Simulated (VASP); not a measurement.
# Atoms in MnO₂

Pyrolusite (MnO₂), tetragonal, space group P4₂/mnm (No. 136), a = 4.402 Å and c = 2.868 Å. The picture shows the structure after relaxing cell and atoms with r²SCAN in VASP.

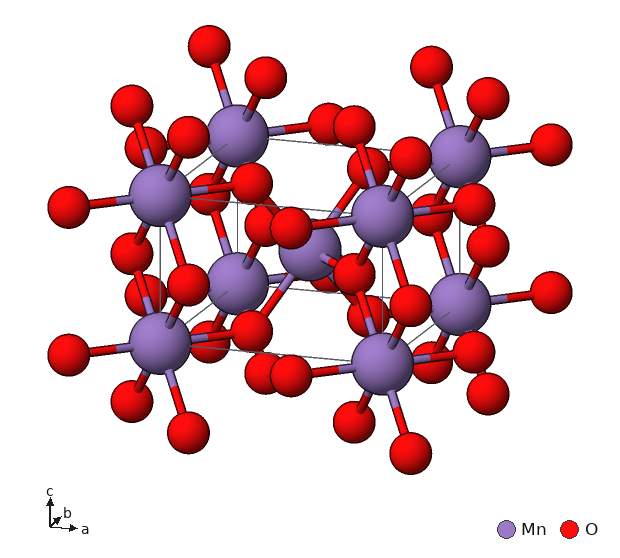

The frame is the conventional cell. Atoms beyond the cell are drawn where they complete the neighbours of those inside.

## Questions

1. By how many O atoms is Mn surrounded, and in which shape?
2. And seen from O: to which atoms is it bound?
3. Which formula do these two numbers give?

## Answers

1. Six O, at the corners of an octahedron, 1.88–1.90 Å away.
2. To three Mn.
3. Each Mn has 6 bonds to O and each O has 3 to Mn, so there are 6/3 = 2 O for each Mn: MnO₂.

Measured cost: 21 min on 2 MPI ranks of Intel Xeon Platinum 8259CL at 2.50GHz (Skylake/Cascade Lake), shared host (VASP, cell relaxation, r2SCAN, spin-polarised, MnO2, 6 atoms, k-mesh 6×6×9, cutoff 560 eV).
